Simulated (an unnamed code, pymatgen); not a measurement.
# The cell of La₃In by six functionals, against the measured one

La₃In, cubic, space group Pm3̄m (No. 221); a = 5.085 Å, as measured (Journal of the Less-Common Metals 38, 137 (1974)). The cell and the atoms were relaxed at zero pressure with six functionals in the unnamed code.

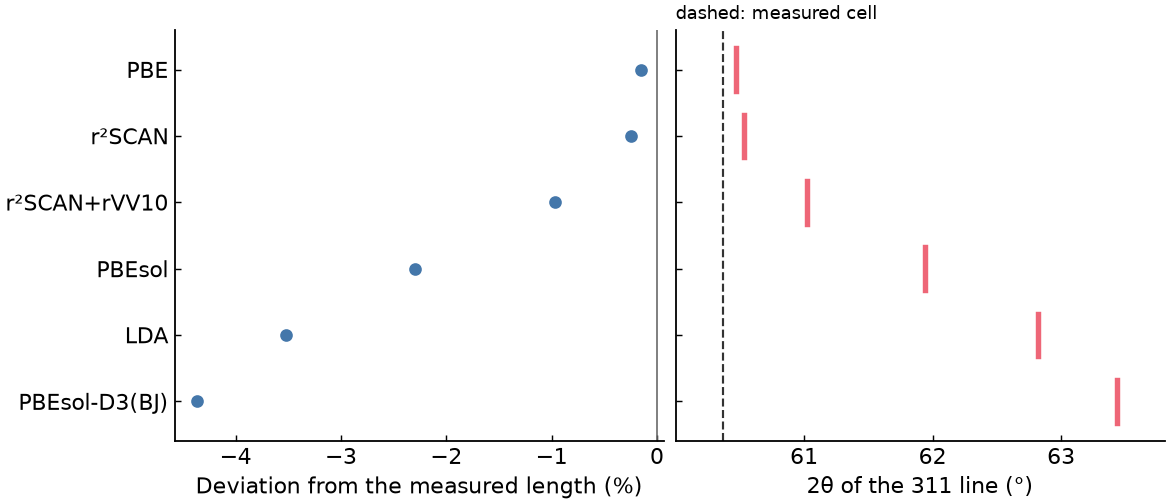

The volume deviates by −12.5 % with PBEsol-D3(BJ), the smallest cell, to −0.4 % with PBE, the largest. LDA, PBEsol and PBE follow in their usual order: LDA binds most strongly, PBE least. The dispersion correction in PBEsol-D3(BJ) makes the cell's volume 6.2 % smaller than with PBEsol alone. In a powder pattern that matters: with Cu Kα radiation (1.5418 Å) the (311) line stands at 60.37° for the measured cell and between 60.47° and 63.44° for the computed ones, a smaller cell giving the larger angle. The computed cells leave out thermal expansion and zero-point motion, which usually make a real cell slightly larger; the temperature of the measurement isn't recorded.

```
   functional  a (Å)  volume (%)
     measured  5.085            
PBEsol-D3(BJ)  4.863       −12.5
          LDA  4.906       −10.2
       PBEsol  4.969        −6.7
 r²SCAN+rVV10  5.036        −2.9
       r²SCAN  5.073        −0.7
          PBE  5.078        −0.4
```

Wall times of the underlying runs (La3In), all on 4 threads of Arm Neoverse V2, shared host:

| program | run | level | atoms | k-mesh | cutoff | wall time |
| --- | --- | --- | --- | --- | --- | --- |
| pymatgen | X-ray powder pattern | – | – | – | – | 1.7 s |
| unnamed code | cell relaxation | PBEsol | 4 | 7×7×7 | 420 eV | 5.5 s |
| unnamed code | cell relaxation | PBE | 4 | 7×7×7 | 420 eV | 3.9 s |
| unnamed code | cell relaxation | LDA | 4 | 7×7×7 | 420 eV | 5.4 s |
| unnamed code | cell relaxation | r2SCAN | 4 | 7×7×7 | 500 eV | 9.1 s |
| unnamed code | cell relaxation | r2SCAN+rVV10 | 4 | 7×7×7 | 500 eV | 16 s |
| unnamed code | cell relaxation | PBEsol-D3(BJ) | 4 | 7×7×7 | 420 eV | 5.4 s |
